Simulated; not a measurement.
**Single-point calculation, with input and output: NiCl$_{2}$**

The run: single-point calculation of NiCl$_{2}$ (3 atoms in the cell). Method and program: DFT PBE+U, scalar-relativistic, plane waves, PAW, Ueff = 7.2 eV on Ni d, spin-polarised.

The structure derives from an entry of the Crystallography Open Database. It belongs to a series of runs on one base structure; here: coarse mesh, to find the state of the open shells. Figures and captions count atoms from 1; the log counts them from 0 in places.

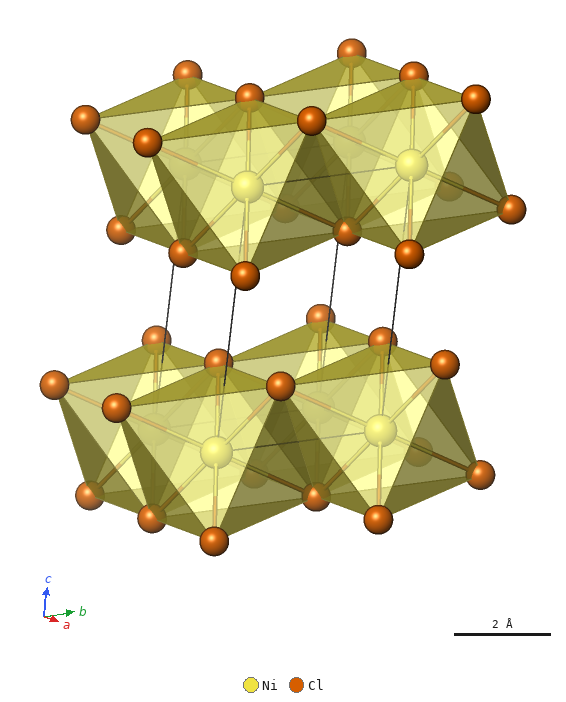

**Figure 1.** The structure (polyhedral view of the reduced cell, seen slightly off an axis; polyhedra are completed across the faces of the cell). An atom can appear more than once, as a periodic image.

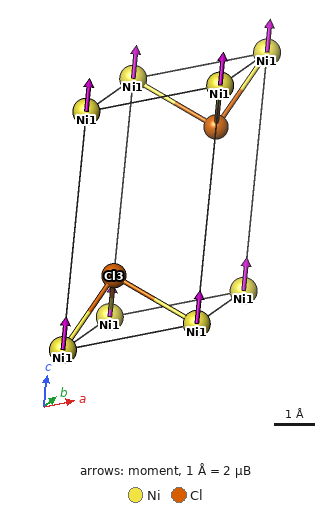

**Figure 2.** Magnetic moments of the sites as pink arrows (ball-and-stick view of the reduced cell, seen slightly off an axis; atoms are numbered from 1 in the order of the input); small moments hardly show. The run is collinear, so the axis drawn is arbitrary. Site moments: Ni1 (1.75 μB); Cl2, Cl3 (0.10 μB). They are counted near the atoms and needn't add up to the moment of the cell.

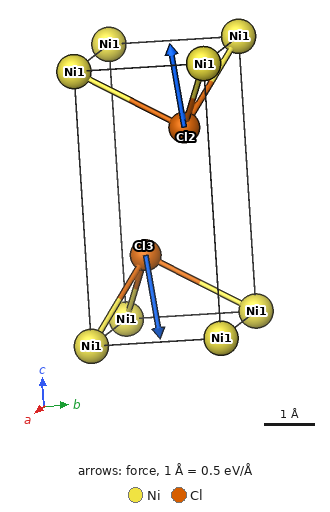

**Figure 3.** Forces on the atoms as blue arrows (ball-and-stick view of the reduced cell, seen slightly off an axis; atoms are numbered from 1 in the order of the input). The largest act on Cl2, Cl3 (0.87 eV/Å). The geometry is not a stationary point of this energy.

These pictures come from the run below.

Input
```yaml
crystal:
  lattice:
    - [3.0403622937, -1.7717647152, 0.0]
    - [3.0403622937, 1.7717647152, 0.0]
    - [-2.0364219023, 0.0, 5.781857809]
  atoms:
    - { symbol: Ni, position: [0.0, 0.0, 0.0], spin: 2.0 }
    - { symbol: Cl, position: [0.25, 0.25, 0.75] }
    - { symbol: Cl, position: [0.75, 0.75, 0.25] }
basis:
  ecutwfc: 420
  ecutrho_ratio: 4
kpoints:
  mp_grid: { grid: [5, 5, 3] }
hamiltonian:
  xc: pbe
  hubbard: { sites: [{ species: Ni, l: d, u_eff: 7.2 }] }
scf:
  occupations: { method: gaussian, width: 0.05 }
output:
  forces: true
  stress: true
  eigenvalues: true
  populations: true
  hubbard: { sites: [{ species: Ni, l: d }] }
magnetization:
  spin_polarized: true
```

Command:
```bash
dft run input.yaml --threads 4 --pin off --max-ram 9216MiB --backend cpu --events-out ev --progress --plain --runs-dir out
```

Log
```
Ni: projections on atomic orbitals take those of the free atom [Ne] 3s2 3p6 3d8 4s2, of charge +0.00 (hamiltonian.pseudopotentials.projection_atoms); the dataset's partial waves leave at most 1.6e-6 of an orbital's norm unspanned inside its sphere
Cl: projections on atomic orbitals take those of the free atom [Ne] 3s2 3p5, of charge +0.00 (hamiltonian.pseudopotentials.projection_atoms); the dataset's partial waves leave at most 2.1e-7 of an orbital's norm unspanned inside its sphere
Engine: dft, aarch64-unknown-linux-gnu
Pseudopotentials: kind: paw
Pseudopotential: Ni, paw, valence charge 18, recommended cutoff 420 eV (normal), Ni.paw
Pseudopotential: Cl, paw, valence charge 7, recommended cutoff 420 eV (normal), Cl.paw
Functional definition: PBE
  parameter kappa = 0.804
  parameter beta = 0.06672455060314922
  exchange = pbe_x(kappa = kappa, mu = beta*pi^2/3)
  correlation = pbe_c(beta = beta)
Crystal: 3 atoms, lattice volume = 62.291 Å³
Basis set: ecut = 420 eV, 1219 PW (Γ), exchange–correlation on 48×48×90 points (8 copies of the dense FFT grid, shifted against one another)
Bands: 21, of which v1, the nominal top of the filled ones, is band 16 counted from 1 (15 counted from 0)
Symmetry: 4 space group operations
Space group: C2/m (ITA 12), of the structure as read, at distance tolerance 4.0e-5 Å
Magnetic group: BNS 12.58 (UNI 65), of the structure as read, at distance tolerance 4.0e-5 Å
k-points: 24 of 75
Non-local potential: Ni, projectors of the file, l = 0: 3, l = 1: 2, l = 2: 3, l = 3: 1
Non-local potential: Cl, projectors of the file, l = 0: 2, l = 1: 2, l = 2: 2
PAW form: soft (Blöchl's): semilocal exchange-correlation on the pseudo side does not see the compensation charge
PAW one-centre angular grid: Ni, 590 points (default); XC on 64 Gauss nodes
PAW one-centre angular grid: Cl, 110 points (default); XC on 64 Gauss nodes
Initial density: superposition of atomic densities (chi_scale 0.1, normalization cell, long waves kept (reshape's long-wave potential 0.27 eV rms))
Starting moments: Σ|m| = 2 μB on 1 of 3 sites
Initial wavefunctions: pseudopotential atomic-orbital guess
Functional: x = pbe(κ = 0.804, μ = 0.2195149727645171), c = pbe(β = 0.06672455060314922)
SCF iter   1: F=—  HF=-8009.007014 eV  |F-HF|=—  |Δ(HF+E_count)|=         —  Δρ=2.78e-1 (↑6.28e-2 ↓2.78e-1)  dr2=7.16e1  dr2_m=7.21e0  M=0.310 μB ∫|m|=0.324 μB  β_m=0.30  ethr=3.10e-3  ⟨swp⟩=5.5  Hψ=4606  notcnv=0
preconditioner: auto → Kerker (q_TF=auto, 2.442 Å⁻¹)  [metal: Δε(μ)=0.011 eV  Ē_g=13.239 eV  σ=0.050 eV  W_gap=0.13  n_scr=16 (ndim 8)  ℏωp=23.0 eV  f_vac=0.046  D(μ)=4.34/eV (n_scr^D=38)]
spin=Collinear: Kerker preconditioning applied to the charge; magnetization (m = ρ↑ − ρ↓) channel mixes plain (no charge-response kernel on spin).
SCF iter   2: F=—  HF=-7998.303533 eV  |F-HF|=—  |Δ(HF+E_count)|=    1.07e1  Δρ=6.38e-2 (↑2.61e-2 ↓6.38e-2)  dr2=8.09e0  dr2_m=6.76e-1  M=1.821 μB ∫|m|=1.834 μB  β_m=0.30  ethr=3.10e-3  ⟨swp⟩=4.0  Hψ=3168  notcnv=0  defer=19
SCF iter   3: F=—  HF=-7997.444866 eV  |F-HF|=—  |Δ(HF+E_count)|=   8.59e-1  Δρ=3.82e-2 (↑2.08e-2 ↓3.82e-2)  dr2=1.69e0  dr2_m=1.79e-1  M=2.000 μB ∫|m|=2.021 μB  β_m=1.00  ethr=3.10e-3  ⟨swp⟩=3.2  Hψ=1918  notcnv=0  defer=32
SCF iter   4: F=—  HF=-7997.627129 eV  |F-HF|=—  |Δ(HF+E_count)|=   1.82e-1  Δρ=1.59e-2 (↑1.59e-2 ↓9.56e-3)  dr2=6.73e-1  dr2_m=2.50e-2  M=2.000 μB ∫|m|=2.063 μB  β_m=1.00  ethr=3.10e-3  ⟨swp⟩=3.1  Hψ=2454  notcnv=0  defer=40
SCF iter   5: F=—  HF=-7998.544901 eV  |F-HF|=—  |Δ(HF+E_count)|=   9.18e-1  Δρ=6.03e-2 (↑1.08e-2 ↓6.03e-2)  dr2=3.00e0  dr2_m=4.11e-1  M=2.000 μB ∫|m|=2.077 μB  β_m=1.00  ethr=2.10e-3  ⟨swp⟩=3.5  Hψ=1834  notcnv=0  defer=40
SCF iter   6: F=—  HF=-7998.476176 eV  |F-HF|=—  |Δ(HF+E_count)|=   6.87e-2  Δρ=1.49e-2 (↑1.49e-2 ↓1.33e-2)  dr2=5.13e-1  dr2_m=4.85e-4  M=2.000 μB ∫|m|=2.045 μB  β_m=0.30  ethr=2.10e-3  ⟨swp⟩=3.3  Hψ=2128  notcnv=0  defer=40
SCF iter   7: F=—  HF=-7998.793045 eV  |F-HF|=—  |Δ(HF+E_count)|=   3.17e-1  Δρ=2.11e-2 (↑7.40e-3 ↓2.11e-2)  dr2=4.25e-1  dr2_m=3.45e-2  M=2.000 μB ∫|m|=2.036 μB  β_m=0.30  ethr=1.60e-3  ⟨swp⟩=2.8  Hψ=1983  notcnv=0  defer=40
Mixer restart at iter 7: flushing history
spin-set hold released at iteration 7 (site moments contracting): the magnetisation degrees of freedom join the quasi-Newton model from the next iteration; the mixer history was flushed
SCF iter   8: F=—  HF=-7998.899701 eV  |F-HF|=—  |Δ(HF+E_count)|=   1.07e-1  Δρ=3.24e-3 (↑3.24e-3 ↓2.94e-3)  dr2=2.12e-2  dr2_m=3.55e-4  M=2.000 μB ∫|m|=2.041 μB  β_m=0.43  ethr=1.33e-3  ⟨swp⟩=2.0  Hψ=1583  notcnv=0  defer=40
SCF iter   9: F=—  HF=-7999.049061 eV  |F-HF|=—  |Δ(HF+E_count)|=   1.49e-1  Δρ=5.31e-3 (↑3.55e-3 ↓5.31e-3)  dr2=1.03e-2  dr2_m=8.15e-3  M=2.000 μB ∫|m|=2.041 μB  β_m=0.45  ethr=6.63e-5  ⟨swp⟩=2.0  Hψ=1884  notcnv=0  defer=40
SCF iter  10: F=—  HF=-7999.165281 eV  |F-HF|=—  |Δ(HF+E_count)|=   1.16e-1  Δρ=7.56e-3 (↑1.07e-3 ↓7.56e-3)  dr2=3.72e-2  dr2_m=7.88e-3  M=2.000 μB ∫|m|=2.038 μB  β_m=0.67  ethr=3.22e-5  ⟨swp⟩=2.5  Hψ=2042  notcnv=0  defer=40
SCF iter  11: F=—  HF=-7999.188799 eV  |F-HF|=—  |Δ(HF+E_count)|=   2.35e-2  Δρ=1.71e-3 (↑6.58e-4 ↓1.71e-3)  dr2=4.46e-3  dr2_m=3.80e-4  M=2.000 μB ∫|m|=2.032 μB  β_m=0.83  ethr=3.22e-5  ⟨swp⟩=2.3  Hψ=2181  notcnv=0  defer=40
SCF iter  12: F=—  HF=-7999.188273 eV  |F-HF|=—  |Δ(HF+E_count)|=   5.26e-4  Δρ=1.65e-3 (↑2.08e-4 ↓1.65e-3)  dr2=1.48e-3  dr2_m=3.32e-4  M=2.000 μB ∫|m|=2.029 μB  β_m=0.92  ethr=1.39e-5  ⟨swp⟩=2.0  Hψ=1816  notcnv=0  defer=40
SCF iter  13: F=—  HF=-7999.188289 eV  |F-HF|=—  |Δ(HF+E_count)|=   1.60e-5  Δρ=7.53e-4 (↑5.95e-5 ↓7.53e-4)  dr2=2.97e-4  dr2_m=7.85e-5  M=2.000 μB ∫|m|=2.029 μB  β_m=0.96  ethr=4.64e-6  ⟨swp⟩=2.2  Hψ=1181  notcnv=0  defer=40
SCF iter  14: F=—  HF=-7999.188300 eV  |F-HF|=—  |Δ(HF+E_count)|=   1.14e-5  Δρ=1.59e-4 (↑1.72e-5 ↓1.59e-4)  dr2=9.77e-6  dr2_m=3.77e-6  M=2.000 μB ∫|m|=2.030 μB  β_m=0.98  ethr=9.29e-7  ⟨swp⟩=2.1  Hψ=1387  notcnv=0  defer=40
SCF iter  15: F=—  HF=-7999.188313 eV  |F-HF|=—  |Δ(HF+E_count)|=   1.29e-5  Δρ=8.17e-5 (↑1.51e-5 ↓8.17e-5)  dr2=2.63e-6  dr2_m=1.20e-6  M=2.000 μB ∫|m|=2.030 μB  β_m=0.99  ethr=3.05e-8  ⟨swp⟩=2.0  Hψ=1795  notcnv=0  defer=40
SCF iter  16: F=-7999.188315 eV  HF=-7999.188315 eV  |F-HF|=1.01e-7  |Δ(HF+E_count)|=   1.82e-6  Δρ=1.21e-5 (↑4.33e-6 ↓1.21e-5)  dr2=9.31e-8  dr2_m=2.03e-8  M=2.000 μB ∫|m|=2.030 μB  ethr=3.13e-10  ⟨swp⟩=6.7  Hψ=6078  notcnv=0
SCF 1 converged in 16 iterations: F = -7999.188315 eV  dr2 = 9.31e-8
  greatest PAW one-centre occupation: 1.002 electrons in one spin orbital (limit 2), on the Ni atom at site 0 (counted from 0), in its partial waves of l = 1
Symmetry: 2 space group operations
k-points: 38 of 75
Initial density: read from a saved state, or passed on in memory by an earlier SCF of this step, an earlier step, the calling program or the single point that the run made first
Starting moments: Σ|m| = 2 μB on 1 of 3 sites; this step starts from the density that it was given
Initial wavefunctions: those read from a saved state, or passed on in memory by an earlier step or the calling program
iter 1 solved again at ethr=2.91e-10 eV; its pass at ethr=3.13e-6 eV (dr2=9.31e-8 eV) is discarded
SCF iter   1: F=—  HF=-7999.188315 eV  |F-HF|=—  |Δ(HF+E_count)|=         —  Δρ=1.21e-5 (↑4.34e-6 ↓1.21e-5)  dr2=9.31e-8  dr2_m=2.03e-8  M=2.000 μB ∫|m|=2.030 μB  ethr=2.91e-10  ⟨swp⟩=1.0  Hψ=8930  notcnv=0
preconditioner: auto → none  [insulator: Δε(μ)=3.188 eV  Ē_g=12.397 eV  σ=0.050 eV  W_gap=1.00  n_scr=16 (ndim 8)  ℏωp=23.0 eV  f_vac=0.075  D(μ)=0.00/eV (n_scr^D=0)  ε∞_Penn≈4.5]
SCF iter   2: F=—  HF=-7999.185199 eV  |F-HF|=—  |Δ(HF+E_count)|=   3.12e-3  Δρ=9.17e-4 (↑3.70e-4 ↓9.17e-4)  dr2=9.62e-4  dr2_m=4.81e-5  M=2.000 μB ∫|m|=2.030 μB  ethr=3.13e-6  ⟨swp⟩=1.0  Hψ=8037  notcnv=0
SCF iter   3: F=—  HF=-7999.188280 eV  |F-HF|=—  |Δ(HF+E_count)|=   3.08e-3  Δρ=8.02e-5 (↑7.41e-5 ↓8.02e-5)  dr2=7.89e-6  dr2_m=3.31e-7  M=2.000 μB ∫|m|=2.030 μB  ethr=3.13e-6  ⟨swp⟩=1.0  Hψ=3809  notcnv=0
SCF iter   4: F=-7999.188315 eV  HF=-7999.188315 eV  |F-HF|=4.88e-8  |Δ(HF+E_count)|=   3.52e-5  Δρ=7.65e-6 (↑2.49e-6 ↓7.65e-6)  dr2=7.39e-8  dr2_m=7.53e-9  M=2.000 μB ∫|m|=2.030 μB  ethr=3.13e-10  ⟨swp⟩=2.0  Hψ=4700  notcnv=0
SCF 2 converged in 4 iterations: F = -7999.188315 eV  dr2 = 7.39e-8
an SCF along what the orbitals of the run's state read of its open shells (or to have them read: on a GPU, or by another smearing), with 2 of the crystal's symmetry operations given up (38 k-points in place of 24), reached no lower state that the run goes on to. This is no proof of a minimum
SCF converged after 16 iterations
Magnetization: 2.0000 μB (17.0000 up, 15.0000 down)
Absolute magnetization: 2.0279 μB (∫|ρ↑−ρ↓|, with the PAW one-centre terms)
Spin contamination: 0.0018 ħ² per cell (⟨S²⟩ above its minimum at these occupations)
Per-site moments (μB) at R_I (Å): [(1.7519624090374848, 1.0277271462790791), (0.09670586177478652, 1.0277271462790796), (0.09670586177478638, 1.0277271462790791)]
Free energy (F): -7999.188315 eV
Harris-Foulkes:  -7999.188315 eV  (|F-HF|=1.01e-7)
Internal energy: -7999.188315 eV  (E = F + TS)
E sigma→0 (E₀):  -7999.188315 eV
Fermi energy:    5.750650 eV
--- Per-component energies (eV) ---
  E_band       = -577.595819
  E_kinetic    = 592.918614
  E_local      = -6080.462449  (includes V_loc(G=0)·N_el)
  E_nonlocal   = 696.900609
  E_hartree    = 2553.680917
  E_xc         = -294.862528
  E_vxc        = -347.739781  (∫ρ·V_xc dr)
  E_hubbard    = 0.864812  (on-site DFT+U / exact-exchange correction)
  E_vhub       = -27.971872  (the Hubbard potential's part of the band-sum identity)
  E_paw        = -2948.930461  (= ΣΔE_a)
  E_vpaw       = -518.599002  (= ΣTr[D̂ρ^β])
  E_aug_tail   = 0.000687  (compensation charges beyond the density's cutoff)
  E_ewald      = -2519.298516
  E_smearing   = -0.000000  (= −TS)
  E_closure    = -0.000000  (closes the sum)
  Σ components = -7999.188315   (vs F -7999.188315, Δ=0.00e0)
--- Forces (eV/Å), atoms counted from 1 ---
  atom   1  Ni     0.00000000     0.00000000     0.00000000
  atom   2  Cl    -0.00421751     0.00000000     0.87316762
  atom   3  Cl     0.00421751     0.00000000    -0.87316762
  max |Σ_I F_I| component: 1.11e-16 eV/Å
--- Stress (GPa, compression-positive) ---
       -0.700726       0.000000       0.071744
        0.000000      -1.249577       0.000000
        0.071905       0.000000      -3.109524
  P = ⅓ Tr σ = -1.6866 GPa (-16.866 kbar)
--- Band table (eV; the first three rows and the last of 48) ---
  k-point 0 ↑: bands = ["-100.4515", "-60.8167", "-60.7997", "-60.7895", "-10.1649", "-9.2743", "-2.9784", "-2.9693", "-2.0291", "-1.6381", "-1.6255", "0.6233", "3.7615", "3.7920", "3.8525", "4.0243", "4.0532", "8.8499", "11.0939", "13.9564", "14.0764"]
  k-point 1 ↑: bands = ["-100.4515", "-60.8167", "-60.7997", "-60.7895", "-10.0177", "-9.4674", "-2.9765", "-2.9674", "-1.9460", "-1.6383", "-1.6257", "1.1313", "2.8530", "3.6549", "3.6907", "4.1258", "4.1565", "9.7706", "11.2109", "14.1871", "14.3050"]
  k-point 2 ↑: bands = ["-100.4515", "-60.8167", "-60.8002", "-60.7898", "-9.9171", "-9.2502", "-2.9423", "-2.8476", "-1.8711", "-1.7180", "-1.5789", "0.7808", "2.5470", "2.9433", "3.4482", "3.8416", "3.9320", "10.0111", "12.1664", "13.0490", "14.6458"]
  k-point 23 ↓: bands = ["-98.2427", "-58.6459", "-58.6441", "-58.6415", "-9.0310", "-8.9504", "-1.0259", "-0.6465", "-0.6234", "0.9701", "1.3760", "2.2613", "2.2910", "2.6395", "2.9767", "7.4528", "7.6423", "10.6051", "12.6033", "13.5801", "14.0858"]
Occupation matrices written to [file]
--- Löwdin populations: 3 sites ---
  site symbol       q [e]    m [muB]
     0     Ni     16.8567     1.7311
     1     Cl      7.4880     0.1340
     2     Cl      7.4880     0.1340
  spilling = 0.005231 (of n_electrons = 32.000000)
--- Occupation matrices: 1 shell (run DFT+U table (all-electron-ortho-atomic); ε = 1.87e-2) ---
  Ni0 d_3D: site group C2h (2/m)
  Ni0 d_3D up     Tr n = 4.9943  λ = 0.999 0.999 0.999 0.999 0.999  [5× z2 0.20 (T2g 0.60) Ag(0.60)]
  Ni0 d_3D dn     Tr n = 3.2562  λ = 0.130 0.133 0.998 0.998 0.998  [2× yz 0.34 (Eg 1.00) Ag(0.50) | 3× z2 0.33 (T2g 1.00) Ag(0.67)]
  Tr n, λ and their labels are of the run-group-symmetrised matrices; stabiliser: 4 of 8 elements of G0×{1,Θ} (closed), max defect 1.1e-15 at τ = 4.0e-3
```

File populations.tsv
```
# site	symbol	l	j	q_up	q_dn
# orbitals = lowdin
# n_electrons = 32.000000
# spilling = 0.005231
# projection_atom_Ni: [Ne] 3s2 3p6 3d8 4s2
# projection_atom_Cl: [Ne] 3s2 3p5
0	Ni	0_3S	-	0.999552	0.999618
0	Ni	0_4S	-	0.300262	0.292270
0	Ni	1_3P	-	2.999920	2.999892
0	Ni	2_3D	-	4.994181	3.270996
1	Cl	0_3S	-	0.976863	0.970949
1	Cl	1_3P	-	2.834113	2.706038
2	Cl	0_3S	-	0.976863	0.970949
2	Cl	1_3P	-	2.834113	2.706038
```

Summary

- outcome: converged
- space group (tolerance 0.01 Å): C2/m (12)
- electrons treated: 32
- free energy: −7999.1883 eV
- Fermi energy: 5.751 eV
- gap on the k-point mesh: 3.19 eV
- net moment of the cell: 2.00 μB
- integrated absolute moment: 2.03 μB
- pressure: −1.69 GPa
- largest force (length of the vector): 0.873 eV/Å
- hardware: 4 threads of Arm Neoverse V2, 24 GiB of memory available, shared host
- wall time: 7.5 s (CPU time 27 s)
- peak memory: 0.54 GiB
